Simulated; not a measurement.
## Single-point calculation, with input and output: Sn2Si (charge −1)

The run: single-point calculation of Sn2Si, charge −1, multiplicity 2. Method and program: UKS B2PLYP (frozen core)/def2-TZVPD.

The geometry comes from this level: r2SCAN-D4/def2-TZVPD.

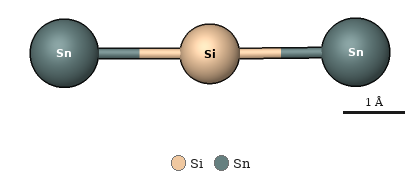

Figure 1. The input geometry (ball-and-stick view, seen on its broad side). Sticks mark near contacts.

The input:
```yaml
crystal:
  periodic: [false, false, false]
  atoms:
    - {symbol: Si, position_ang: [0.005724, -0.010990, -0.000055]}
    - {symbol: Sn, position_ang: [-1.838075, -1.587438, -0.052536]}
    - {symbol: Sn, position_ang: [1.832351, 1.598429, 0.052592]}
basis:
  gaussian: {orbitals: def2-TZVPD, initial_orbitals: start.molden}
total_charge: -1
magnetization: {spin_polarized: true, initial_magnetization: 1}
hamiltonian: {xc: {name: B2PLYP}}
scf: {omitted_lower_state_checks: [starts]}
```

Machine: 4 threads of Intel Xeon, 31 GiB of memory available, shared host.

Command:
```bash
dft run in.yaml --threads 4 --pin off --events-out ev --progress --plain --max-ram 3916MiB
```

What the program printed:
```
Functional definition: B2PLYP
  name "B2PLYP"
  cite "Grimme, J. Chem. Phys. 124, 034108 (2006) doi:10.1063/1.2148954"
  cite "Becke, Phys. Rev. A 38, 3098 (1988) doi:10.1103/PhysRevA.38.3098"
  cite "Lee, Yang & Parr, Phys. Rev. B 37, 785 (1988) doi:10.1103/PhysRevB.37.785"
  parameter a = 0.53
  parameter c = 0.27
  exchange = (1 - a)*b88_x + a*exact_x
  correlation = (1 - c)*lyp_c + c*(mp2_os + mp2_ss)
these checks for a lower state are left out or cut short: starts
1288 factors; integrals over basis functions are off by at most 7.1e-4 eV
mean field evaluation 1: about -19520.4973 eV, gradient 5.1e0 eV
mean field evaluation 2: about -19520.5979 eV, gradient 2.3e-1 eV
mean field evaluation 4: about -19520.5125 eV, gradient 1.4e0 eV
mean field evaluation 8: about -19520.6329 eV, gradient 3.7e-3 eV
mean field evaluation 16: about -19520.6329 eV, gradient 6.1e-7 eV
mean field -19520.63293845 eV, -717.3700289278 hartree, gradient 2.2e-6 eV, S^2 1.263371; 0 other end points of the search recorded, 0 dependent functions left out
13 core orbitals not correlated: weight in the atoms' cores, before any rotation towards them, 1.000 or more for the frozen orbitals, at most 0.000 for the correlated occupied ones
reference -19520.63305862 eV, -717.3700333438 hartree; 17, 16 occupied and 125, 126 virtual orbitals, 1288 factors
second order -24.01675247 eV of doubles, -0.00000000 eV of singles
Total energy: -19527.11758178 eV, -717.6083351749 hartree
Checks for a lower state left out: starts
```

Summary:

- outcome: converged
- total energy: −19527.1176 eV
- mean-field energy: −19520.6331 eV
- ⟨S²⟩: 1.263
- SCF solution under orbital rotations: stable
- wall time: 12 s (CPU time 46 s)
- peak memory: 0.65 GiB

⟨S²⟩ is 1.26 against 0.75 for a pure state: the solution is spin-contaminated.
